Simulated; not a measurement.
# CsAs: what a guessed cell relaxes into

Where does this trial cell of CsAs go when cell and atoms are let free?

Computed with an electronic-structure code (DFT PBE, scalar-relativistic, plane waves, PAW, unless a step's input says otherwise).

## 1. Starting point

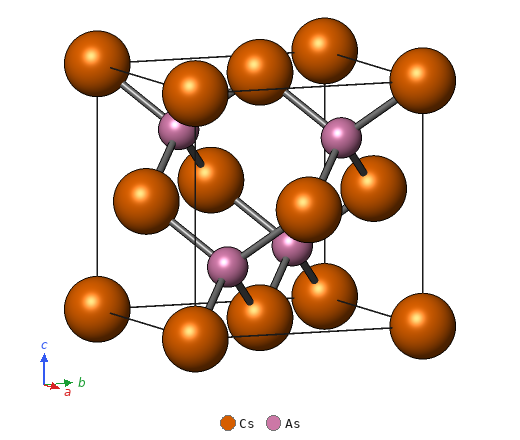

Start, viewed slightly off an axis; caesium orange, arsenic pink. Atoms on the faces are drawn again on the opposite ones. The cell drawn here is the conventional one.

Structure file:

```cif
data_structure
_symmetry_space_group_name_H-M 'F-43m'
_symmetry_Int_Tables_number 216
_cell_length_a 6.3447
_cell_length_b 6.3447
_cell_length_c 6.3447
_cell_angle_alpha 90.000
_cell_angle_beta 90.000
_cell_angle_gamma 90.000
_cell_volume 255.40
loop_
_atom_site_label
_atom_site_type_symbol
_atom_site_symmetry_multiplicity
_atom_site_Wyckoff_symbol
_atom_site_fract_x
_atom_site_fract_y
_atom_site_fract_z
_atom_site_occupancy
Cs1 Cs 4 a 0.00000 0.00000 0.00000 1
As1 As 4 d 0.25000 0.25000 0.75000 1
```

Recipe of the guess: species swapped into a database cell of BP (F-43m, No. 216), with Cs on the B sites and As on the P sites. Its size is a rough estimate.

## 2. A first look at the guess

The input, input.yaml:

```yaml
crystal:
  lattice:
    - [0.0, 3.17233718, 3.17233718]
    - [3.17233718, 0.0, 3.17233718]
    - [3.17233718, 3.17233718, 0.0]
  atoms:
    - { symbol: Cs, position: [0.0, 0.0, 0.0] }
    - { symbol: As, position: [0.25, 0.25, 0.25] }
basis:
  ecutwfc: 420
kpoints:
  mp_grid: { grid: [6, 6, 6] }
hamiltonian:
  xc: pbe
scf:
  occupations: { method: gaussian, width: 0.1 }
  lower_state_search: "off"
output:
  forces: true
  stress: true
  eigenvalues: true
```

The run is started by

```console
dft run input.yaml --threads 1 --pin off --max-ram 2560MiB --backend cpu --events-out ev --progress --plain --runs-dir out
```

Log, shortened:

```text
Warning: RAYON_NUM_THREADS=1 ignored (pool sized by the plan → 1); use --threads N
[...]
Pseudopotentials: kind: paw
Pseudopotential: Cs, paw, valence charge 9, recommended cutoff 420 eV (normal), Cs.paw
Pseudopotential: As, paw, valence charge 15, recommended cutoff 420 eV (normal), As.paw
Functional definition: PBE
[...]
Crystal: 2 atoms, lattice volume = 63.851 Å³
Basis set: ecut = 420 eV, 1243 PW (Γ), exchange–correlation on 60×60×60 points (8 copies of the dense FFT grid, shifted against one another)
Bands: 16, of which v1, the nominal top of the filled ones, is band 12 counted from 1 (11 counted from 0)
Symmetry: 24 space group operations
Space group: F-43m (ITA 216), of the structure as read, at distance tolerance 4.0e-5 Å
k-points: 16 of 216 (time reversal used)
[...]
SCF iter   1: F=—  HF=-10523.083297 eV  |F-HF|=—  |Δ(HF+E_count)|=         —  Δρ=4.46e-3  dr2=1.39e-2  ethr=1.77e-3  ⟨swp⟩=5.8  Hψ=1443  notcnv=0
[...]
SCF iter   7: F=-10523.086872 eV  HF=-10523.086872 eV  |F-HF|=2.04e-8  |Δ(HF+E_count)|=   2.53e-7  Δρ=5.49e-6  dr2=2.61e-8  ethr=4.17e-10  ⟨swp⟩=7.3  Hψ=1386  notcnv=0
[...]
SCF converged after 7 iterations
Free energy (F): -10523.086872 eV
[...]
E sigma→0 (E₀):  -10523.077764 eV
Entropy (-TS):   -0.018218 eV (-9.109 meV/atom)
Fermi energy:    7.648670 eV
[...]
--- Forces (eV/Å), atoms counted from 1 ---
  atom   1  Cs    -0.00000000     0.00000000     0.00000000
  atom   2  As    -0.00000000    -0.00000000    -0.00000000
[...]
--- Stress (GPa, compression-positive) ---
       19.773979       0.000000      -0.000000
        0.000000      19.773979       0.000000
       -0.000000       0.000000      19.773979
  P = ⅓ Tr σ = 19.7740 GPa (197.740 kbar)
--- Band table (eV; the first three rows and the last of 16) ---
  k-point 0: bands = ["-27.2624", "-27.2624", "-27.2624", "-27.2536", "-27.2536", "-14.0092", "-1.7501", "-0.6986", "-0.6986", "-0.6986", "6.5133", "6.5133", "6.5133", "10.7259", "12.9518", "12.9518"]
[...]
```

It took 1.1 s on 1 thread of Intel Xeon 6975P-C (Granite Rapids), shared host; peak memory 0.39 GiB.

Read-out: pressure 19.8 GPa, largest force 0.00 eV/Å, gap on this mesh none (metal). A cheap, loose relaxation comes first.

## 3. Coarse relaxation

Edit input.yaml of step 2 so:

```diff
@@ -21 +21,6 @@
   eigenvalues: true
+relax:
+  adjacent_minimum: "off"
+  f_tol: 0.04
+  max_steps: 70
+  cell: { stress_tol: 0.4 }
```

The run is started by

```console
dft run input.yaml --threads 1 --pin off --max-ram 2560MiB --backend cpu --events-out ev --progress --plain --runs-dir out
```

Log:

```text
Warning: RAYON_NUM_THREADS=1 ignored (pool sized by the plan → 1); use --threads N
Engine: dft, x86_64-unknown-linux-gnu
Pseudopotentials: kind: paw
Pseudopotential: Cs, paw, valence charge 9, recommended cutoff 420 eV (normal), Cs.paw
Pseudopotential: As, paw, valence charge 15, recommended cutoff 420 eV (normal), As.paw
Functional definition: PBE
  parameter kappa = 0.804
  parameter beta = 0.06672455060314922
  exchange = pbe_x(kappa = kappa, mu = beta*pi^2/3)
  correlation = pbe_c(beta = beta)
Crystal: 2 atoms, lattice volume = 63.851 Å³
Basis set: ecut = 420 eV, 1243 PW (Γ), exchange–correlation on 60×60×60 points (8 copies of the dense FFT grid, shifted against one another)
Bands: 16, of which v1, the nominal top of the filled ones, is band 12 counted from 1 (11 counted from 0)
Symmetry: 24 space group operations
Space group: F-43m (ITA 216), of the structure as read, at distance tolerance 4.0e-5 Å
k-points: 16 of 216 (time reversal used)
Non-local potential: Cs, projectors of the file, l = 0: 3, l = 1: 2, l = 2: 2, l = 3: 2
Non-local potential: As, projectors of the file, l = 0: 2, l = 1: 2, l = 2: 3, l = 3: 1
PAW form: soft (Blöchl's): semilocal exchange-correlation on the pseudo side does not see the compensation charge
PAW one-centre angular grid: Cs, 194 points (default); XC on 64 Gauss nodes
PAW one-centre angular grid: As, 590 points (default); XC on 64 Gauss nodes
Initial density: superposition of atomic densities (neutral atoms: chi_scale 0, normalization atom), corrected by the library's trained network
Initial wavefunctions: pseudopotential atomic-orbital guess
Functional: x = pbe(κ = 0.804, μ = 0.2195149727645171), c = pbe(β = 0.06672455060314922)
SCF iter   1: F=—  HF=-10523.083297 eV  |F-HF|=—  |Δ(HF+E_count)|=         —  Δρ=4.46e-3  dr2=1.39e-2  ethr=1.77e-3  ⟨swp⟩=5.8  Hψ=1443  notcnv=0
preconditioner: auto → LDOS  [insulator: Δε(μ)=0.298 eV  Ē_g=9.982 eV  σ=0.100 eV  W_gap=0.57  n_scr=14 (ndim 8)  ℏωp=16.1 eV  f_vac=0.036  D(μ)=3.74/eV (n_scr^D=26)  ε∞_Penn≈3.6  β→1.0]
SCF iter   2: F=—  HF=-10523.087087 eV  |F-HF|=—  |Δ(HF+E_count)|=   3.79e-3  Δρ=1.41e-3  dr2=2.69e-3  ethr=5.79e-5  ⟨swp⟩=2.1  Hψ=547  notcnv=0  defer=1
SCF iter   3: F=—  HF=-10523.087099 eV  |F-HF|=—  |Δ(HF+E_count)|=   1.14e-5  Δρ=7.19e-4  dr2=6.93e-4  ethr=1.12e-5  ⟨swp⟩=3.0  Hψ=449  notcnv=0  defer=1
SCF iter   4: F=—  HF=-10523.087048 eV  |F-HF|=—  |Δ(HF+E_count)|=   5.09e-5  Δρ=3.91e-4  dr2=2.33e-4  ethr=2.89e-6  ⟨swp⟩=2.8  Hψ=417  notcnv=0  defer=1
SCF iter   5: F=—  HF=-10523.086863 eV  |F-HF|=—  |Δ(HF+E_count)|=   1.85e-4  Δρ=1.74e-4  dr2=2.39e-5  ethr=9.69e-7  ⟨swp⟩=2.0  Hψ=447  notcnv=0  defer=1
SCF iter   6: F=—  HF=-10523.086872 eV  |F-HF|=—  |Δ(HF+E_count)|=   9.30e-6  Δρ=2.65e-5  dr2=6.29e-7  ethr=9.96e-8  ⟨swp⟩=2.0  Hψ=367  notcnv=0  defer=1
SCF iter   7: F=-10523.086872 eV  HF=-10523.086872 eV  |F-HF|=2.04e-8  |Δ(HF+E_count)|=   2.53e-7  Δρ=5.49e-6  dr2=2.61e-8  ethr=4.17e-10  ⟨swp⟩=7.3  Hψ=1386  notcnv=0
SCF 1 converged in 7 iterations: F = -10523.086872 eV  dr2 = 2.61e-8
relax step   1: F+E_penalty+E_count = -10523.08687245 eV  Δ(F+E_penalty+E_count) = +0.000e0 eV  max|allowed force component| = 2.804e-17 eV/Å  Δτ_max = 0.0000 Å  P = +19.774 GPa  Ω = 63.851 Å³  (7 SCF iters, dr2 threshold 1.00e-7 eV, accepted)
Crystal: 2 atoms, lattice volume = 73.652 Å³
Basis set: ecut = 420 eV, 1459 PW (Γ), exchange–correlation on 60×60×60 points (8 copies of the dense FFT grid, shifted against one another)
Initial density: handed on by an earlier stage of this run
Initial wavefunctions: those handed on with the density
iter 1 solved again at ethr=6.03e-5 eV; its pass at ethr=3.10e-3 eV (dr2=1.45e-2 eV) is discarded
SCF iter   1: F=—  HF=-10524.031219 eV  |F-HF|=—  |Δ(HF+E_count)|=         —  Δρ=3.67e-3  dr2=1.47e-2  ethr=6.03e-5  ⟨swp⟩=1.9  Hψ=1938  notcnv=0
preconditioner: auto → LDOS  [metal: Δε(μ)=0.009 eV  Ē_g=9.761 eV  σ=0.100 eV  W_gap=0.05  n_scr=14 (ndim 8)  ℏωp=15.0 eV  f_vac=0.111  D(μ)=4.30/eV (n_scr^D=50)  β→1.0]
SCF iter   2: F=—  HF=-10524.027626 eV  |F-HF|=—  |Δ(HF+E_count)|=   3.59e-3  Δρ=1.58e-3  dr2=4.40e-3  ethr=6.03e-5  ⟨swp⟩=2.9  Hψ=402  notcnv=0
SCF iter   3: F=—  HF=-10524.026823 eV  |F-HF|=—  |Δ(HF+E_count)|=   8.03e-4  Δρ=9.25e-4  dr2=1.64e-3  ethr=1.83e-5  ⟨swp⟩=1.6  Hψ=281  notcnv=0
SCF iter   4: F=—  HF=-10524.026225 eV  |F-HF|=—  |Δ(HF+E_count)|=   5.98e-4  Δρ=1.58e-4  dr2=2.47e-5  ethr=6.82e-6  ⟨swp⟩=2.1  Hψ=343  notcnv=0
SCF iter   5: F=—  HF=-10524.026259 eV  |F-HF|=—  |Δ(HF+E_count)|=   3.40e-5  Δρ=4.90e-5  dr2=1.63e-6  ethr=1.03e-7  ⟨swp⟩=2.0  Hψ=454  notcnv=0
SCF iter   6: F=—  HF=-10524.026254 eV  |F-HF|=—  |Δ(HF+E_count)|=   4.22e-6  Δρ=1.76e-5  dr2=3.33e-7  ethr=8.33e-10  ⟨swp⟩=7.7  Hψ=1610  notcnv=0
SCF iter   7: F=-10524.026255 eV  HF=-10524.026255 eV  |F-HF|=3.12e-8  |Δ(HF+E_count)|=   4.41e-7  Δρ=4.52e-6  dr2=3.42e-8  ethr=8.33e-10  ⟨swp⟩=5.8  Hψ=1241  notcnv=0
SCF 2 converged in 7 iterations: F = -10524.026255 eV  dr2 = 3.42e-8
relax step   2: F+E_penalty+E_count = -10524.02625493 eV  Δ(F+E_penalty+E_count) = -9.394e-1 eV  max|allowed force component| = 3.469e-18 eV/Å  Δτ_max = 0.0000 Å  P = +11.756 GPa  Ω = 73.652 Å³  energy of the carried Pulay correction = -4.820e-4 eV  (7 SCF iters, dr2 threshold 2.00e-7 eV, accepted)
Crystal: 2 atoms, lattice volume = 84.408 Å³
Basis set: ecut = 420 eV, 1639 PW (Γ), exchange–correlation on 60×60×60 points (8 copies of the dense FFT grid, shifted against one another)
iter 1 solved again at ethr=3.41e-5 eV; its pass at ethr=3.10e-3 eV (dr2=8.19e-3 eV) is discarded
SCF iter   1: F=—  HF=-10524.636515 eV  |F-HF|=—  |Δ(HF+E_count)|=         —  Δρ=2.74e-3  dr2=8.11e-3  ethr=3.41e-5  ⟨swp⟩=2.1  Hψ=2081  notcnv=0
preconditioner: auto → LDOS  [metal: Δε(μ)=0.069 eV  Ē_g=9.545 eV  σ=0.100 eV  W_gap=0.34  n_scr=14 (ndim 8)  ℏωp=14.0 eV  f_vac=0.161  D(μ)=6.06/eV (n_scr^D=58)  β→1.0]
SCF iter   2: F=—  HF=-10524.635015 eV  |F-HF|=—  |Δ(HF+E_count)|=   1.50e-3  Δρ=9.62e-4  dr2=1.81e-3  ethr=3.38e-5  ⟨swp⟩=2.1  Hψ=401  notcnv=0
SCF iter   3: F=—  HF=-10524.634982 eV  |F-HF|=—  |Δ(HF+E_count)|=   3.37e-5  Δρ=6.15e-4  dr2=9.37e-4  ethr=7.55e-6  ⟨swp⟩=2.6  Hψ=435  notcnv=0
SCF iter   4: F=—  HF=-10524.634756 eV  |F-HF|=—  |Δ(HF+E_count)|=   2.26e-4  Δρ=2.83e-4  dr2=9.77e-5  ethr=3.90e-6  ⟨swp⟩=2.0  Hψ=452  notcnv=0
SCF iter   5: F=—  HF=-10524.634631 eV  |F-HF|=—  |Δ(HF+E_count)|=   1.25e-4  Δρ=1.41e-4  dr2=2.58e-5  ethr=4.07e-7  ⟨swp⟩=2.0  Hψ=452  notcnv=0
SCF iter   6: F=—  HF=-10524.634654 eV  |F-HF|=—  |Δ(HF+E_count)|=   2.29e-5  Δρ=1.80e-5  dr2=5.54e-7  ethr=1.08e-7  ⟨swp⟩=2.0  Hψ=356  notcnv=0
SCF iter   7: F=-10524.634654 eV  HF=-10524.634654 eV  |F-HF|=3.14e-8  |Δ(HF+E_count)|=   6.09e-7  Δρ=6.15e-6  dr2=9.52e-8  ethr=8.33e-10  ⟨swp⟩=8.0  Hψ=1608  notcnv=0
SCF 3 converged in 7 iterations: F = -10524.634654 eV  dr2 = 9.52e-8
relax step   3: F+E_penalty+E_count = -10524.63465432 eV  Δ(F+E_penalty+E_count) = -6.084e-1 eV  max|allowed force component| = 2.689e-17 eV/Å  Δτ_max = 0.0000 Å  P = +6.798 GPa  Ω = 84.408 Å³  energy of the carried Pulay correction = -9.383e-4 eV  (7 SCF iters, dr2 threshold 2.00e-7 eV, accepted)
[... 12 lines left out ...]
relax step   4: F+E_penalty+E_count = -10525.00011710 eV  Δ(F+E_penalty+E_count) = -3.655e-1 eV  max|allowed force component| = 2.255e-17 eV/Å  Δτ_max = 0.0000 Å  P = +3.407 GPa  Ω = 96.163 Å³  energy of the carried Pulay correction = -1.368e-3 eV  (7 SCF iters, dr2 threshold 2.00e-7 eV, accepted)
[... 13 lines left out ...]
relax step   5: F+E_penalty+E_count = -10525.15928956 eV  Δ(F+E_penalty+E_count) = -1.592e-1 eV  max|allowed force component| = 8.674e-18 eV/Å  Δτ_max = 0.0000 Å  P = +0.663 GPa  Ω = 108.961 Å³  energy of the carried Pulay correction = -1.772e-3 eV  (8 SCF iters, dr2 threshold 2.00e-7 eV, accepted)
[... 11 lines left out ...]
relax step   6: F+E_penalty+E_count = -10525.16593875 eV  Δ(F+E_penalty+E_count) = -6.649e-3 eV  max|allowed force component| = 2.515e-17 eV/Å  Δτ_max = 0.0000 Å  P = -0.066 GPa  Ω = 112.580 Å³  energy of the carried Pulay correction = -1.876e-3 eV  (6 SCF iters, dr2 threshold 2.00e-7 eV, accepted)
[... 13 lines left out ...]
relax step   7: F+E_penalty+E_count = -10525.28892518 eV  Δ(F+E_penalty+E_count) = -1.230e-1 eV  max|allowed force component| = 2.515e-17 eV/Å  Δτ_max = 0.0000 Å  P = +1.583 GPa  Ω = 112.580 Å³  stress off target by 1.58e0 GPa  SCF on the basis re-selected at this cell (its energy is not comparable with the rows above)  (8 SCF iters)
[... 13 lines left out ...]
relax step   8: F+E_penalty+E_count = -10525.35222651 eV  Δ(F+E_penalty+E_count) = -6.330e-2 eV  max|allowed force component| = 1.156e-17 eV/Å  Δτ_max = 0.0000 Å  P = +0.913 GPa  Ω = 120.876 Å³  energy of the carried Pulay correction = -3.310e-4 eV  (7 SCF iters, dr2 threshold 2.00e-7 eV, accepted)
[... 13 lines left out ...]
relax step   9: F+E_penalty+E_count = -10525.39526164 eV  Δ(F+E_penalty+E_count) = -4.304e-2 eV  max|allowed force component| = 1.489e-17 eV/Å  Δτ_max = 0.0000 Å  P = +0.188 GPa  Ω = 134.346 Å³  energy of the carried Pulay correction = -1.127e-3 eV  (8 SCF iters, dr2 threshold 2.00e-7 eV, accepted)
iter 1 solved again at ethr=7.76e-8 eV; its pass at ethr=3.10e-3 eV (dr2=1.86e-5 eV) is discarded
SCF iter   1: F=—  HF=-10525.396210 eV  |F-HF|=—  |Δ(HF+E_count)|=         —  Δρ=9.38e-5  dr2=1.17e-6  ethr=7.76e-8  ⟨swp⟩=3.1  Hψ=2160  notcnv=0
preconditioner: auto → LDOS  [metal: Δε(μ)=0.034 eV  Ē_g=9.089 eV  σ=0.100 eV  W_gap=0.19  n_scr=14 (ndim 8)  ℏωp=11.1 eV  f_vac=0.296  D(μ)=14.27/eV (n_scr^D=180)  β→1.0]
SCF iter   2: F=—  HF=-10525.396530 eV  |F-HF|=—  |Δ(HF+E_count)|=   3.20e-4  Δρ=9.29e-6  dr2=8.03e-8  ethr=4.87e-9  ⟨swp⟩=2.0  Hψ=464  notcnv=0
SCF iter   3: F=—  HF=-10525.396529 eV  |F-HF|=—  |Δ(HF+E_count)|=   8.31e-7  Δρ=5.44e-6  dr2=1.30e-8  ethr=3.35e-10  ⟨swp⟩=2.0  Hψ=464  notcnv=0
SCF iter   4: F=—  HF=-10525.396530 eV  |F-HF|=—  |Δ(HF+E_count)|=   5.49e-7  Δρ=1.27e-6  dr2=1.79e-9  ethr=5.42e-11  ⟨swp⟩=2.0  Hψ=464  notcnv=0
SCF iter   5: F=-10525.396530 eV  HF=-10525.396530 eV  |F-HF|=4.26e-10  |Δ(HF+E_count)|=   2.14e-8  Δρ=4.95e-7  dr2=1.09e-9  ethr=5.33e-12  ⟨swp⟩=4.7  Hψ=972  notcnv=0
SCF 10 converged in 5 iterations: F = -10525.396530 eV  dr2 = 1.09e-9
relax step  10: F+E_penalty+E_count = -10525.39652966 eV  Δ(F+E_penalty+E_count) = -1.268e-3 eV  max|allowed force component| = 1.605e-17 eV/Å  Δτ_max = 0.0000 Å  P = +0.199 GPa  Ω = 134.346 Å³  stress off target by 1.99e-1 GPa  SCF on the basis re-selected at this cell (its energy is not comparable with the rows above)  (5 SCF iters)
basis re-selected at this cell: Δ(F+E_penalty+E_count) = -1.268e-3 eV, ΔP = +0.011 GPa vs the last step (what re-selecting the basis moved, of the pressure what is left beyond the Pulay correction that the steps carried, after the strain that the cell walked since its last selection, with what the two solves' SCF thresholds leave and, on support functions, any second-order correction that the steps lacked; it is no measure of the basis error at this ecutwfc). This SCF's stress stands 1.99e-1 GPa from its target on what of the cell is left free (relax.cell.stress_tol is 4.00e-1 GPa) and its largest allowed force component is 1.60e-17 eV/Å (relax.f_tol is 4.00e-2 eV/Å): within both
SCF converged after 5 iterations
Free energy (F): -10525.396530 eV
Harris-Foulkes:  -10525.396530 eV  (|F-HF|=4.26e-10)
Internal energy: -10525.325195 eV  (E = F + TS)
E sigma→0 (E₀):  -10525.360862 eV
Entropy (-TS):   -0.071335 eV (-35.668 meV/atom)
Fermi energy:    1.392299 eV
--- Per-component energies (eV) ---
  E_band       = -421.803920
  E_kinetic    = 244.047279
  E_local      = -3048.600482  (includes V_loc(G=0)·N_el)
  E_nonlocal   = -641.031612
  E_hartree    = 1506.939935
  E_xc         = -251.437127
  E_vxc        = -202.733746  (∫ρ·V_xc dr)
  E_paw        = -6901.056597  (= ΣΔE_a)
  E_vpaw       = 212.635881  (= ΣTr[D̂ρ^β])
  E_aug_tail   = 0.000006  (compensation charges beyond the density's cutoff)
  E_ewald      = -1434.186597
  E_smearing   = -0.071335  (= −TS)
  E_closure    = -0.000000  (closes the sum)
  Σ components = -10525.396530   (vs F -10525.396530, Δ=0.00e0)
--- Forces (eV/Å), atoms counted from 1 ---
  atom   1  Cs     0.00000000     0.00000000    -0.00000000
  atom   2  As    -0.00000000    -0.00000000     0.00000000
  max |Σ_I F_I| component: 2.34e-17 eV/Å
--- Stress (GPa, compression-positive) ---
        0.199026       0.000000       0.000000
        0.000000       0.199026      -0.000000
        0.000000      -0.000000       0.199026
  P = ⅓ Tr σ = 0.1990 GPa (1.990 kbar)
--- Band table (eV; the first three rows and the last of 16) ---
  k-point 0: bands = ["-33.1429", "-33.1429", "-33.1429", "-33.1419", "-33.1419", "-19.8641", "-7.5675", "-6.7064", "-6.7064", "-6.7064", "1.2423", "1.2423", "1.2423", "3.9131", "6.6232", "6.6232"]
  k-point 1: bands = ["-33.1429", "-33.1429", "-33.1429", "-33.1418", "-33.1418", "-19.8627", "-7.6776", "-6.7124", "-6.7124", "-6.5912", "1.1483", "1.2784", "1.2784", "4.3658", "6.4327", "6.4327"]
  k-point 2: bands = ["-33.1429", "-33.1429", "-33.1429", "-33.1418", "-33.1418", "-19.8600", "-7.8442", "-6.7243", "-6.7243", "-6.4168", "1.0714", "1.3468", "1.3468", "5.2137", "6.4103", "6.4103"]
  k-point 15: bands = ["-33.1429", "-33.1429", "-33.1429", "-33.1418", "-33.1418", "-19.8568", "-7.9812", "-6.7829", "-6.7658", "-6.1957", "0.9844", "1.3769", "1.5679", "5.0945", "5.7952", "7.2942"]
--- Relaxed structure (8 steps of the walk, 8 accepted, 2 SCFs on fresh bases) ---
  F+E_penalty+E_count = -10525.39652966 eV   max|allowed force component| = 1.605e-17 eV/Å   (the final SCF, on the basis selected at the relaxed cell)
  cell:  # Å, volume = 134.3457 Å³
    - [-1.7125226941810023e-33, 4.065037492736555, 4.065037492736555]
    - [4.065037492736555, 1.4896001677418198e-33, 4.065037492736555]
    - [4.065037492736555, 4.065037492736555, -5.1526949682656655e-33]
  atoms:
    - { symbol: Cs, position: [-7.879668622276146e-34, 1.1572868040742654e-33, 6.235436004465713e-34] }
    - { symbol: As, position: [0.25, 0.25, 0.25] }
```

Wall time 21 s (1 thread of Intel Xeon 6975P-C (Granite Rapids), shared host); peak memory 0.44 GiB.

Relaxation path:

```
step  energy from step 1 (eV/cell)  largest force component (eV/Å)  pressure (GPa)  volume (Å³)
   1                        0.0000                          0.0000           19.77        63.85
   2                       -0.9394                          0.0000           11.76        73.65
   3                       -1.5478                          0.0000            6.80        84.41
   4                       -1.9132                          0.0000            3.41        96.16
   5                       -2.0724                          0.0000            0.66       108.96
   6                       -2.0791                          0.0000           -0.07       112.58
   7                       -2.2021                          0.0000            1.58       112.58
   8                       -2.2654                          0.0000            0.91       120.88
   9                       -2.3084                          0.0000            0.19       134.35
  10                       -2.3097                          0.0000            0.20       134.35
```

Step 1 is the start. Steps 7, 10 each repeat the geometry before them on a plane-wave basis chosen anew, so the energy can jump there without any move.

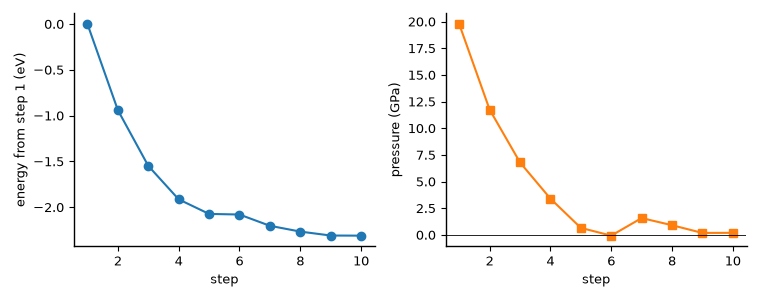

Energy and pressure along the relaxation.

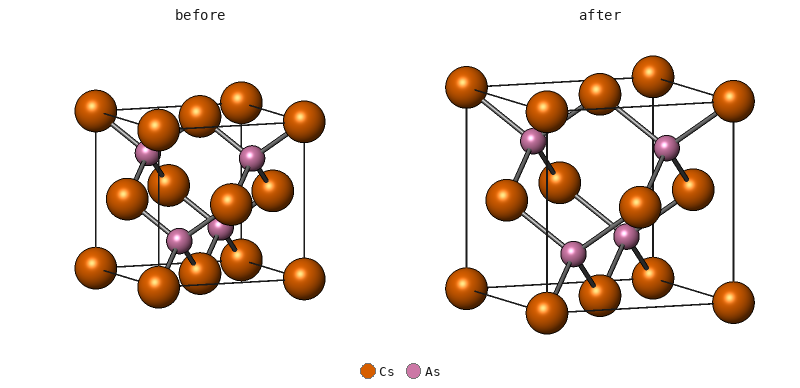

Before and after, at one scale.

Lengths and angles in the start's conventional setting:

|  | before | after | change |
| --- | --- | --- | --- |
| a (Å) | 6.345 | 8.130 | +28.1 % |
| b (Å) | 6.345 | 8.130 | +28.1 % |
| c (Å) | 6.345 | 8.130 | +28.1 % |
| volume (Å³/atom) | 31.93 | 67.17 | +110.4 % |
| shortest distance (Å) | 2.747 | 3.520 | +28.1 % |
| space group (0.01 Å) | F-43m | F-43m | same |

Forces and stress were held to the start's 24 operations: a distortion of lower symmetry was not tested.

[end of part 1 of 2]
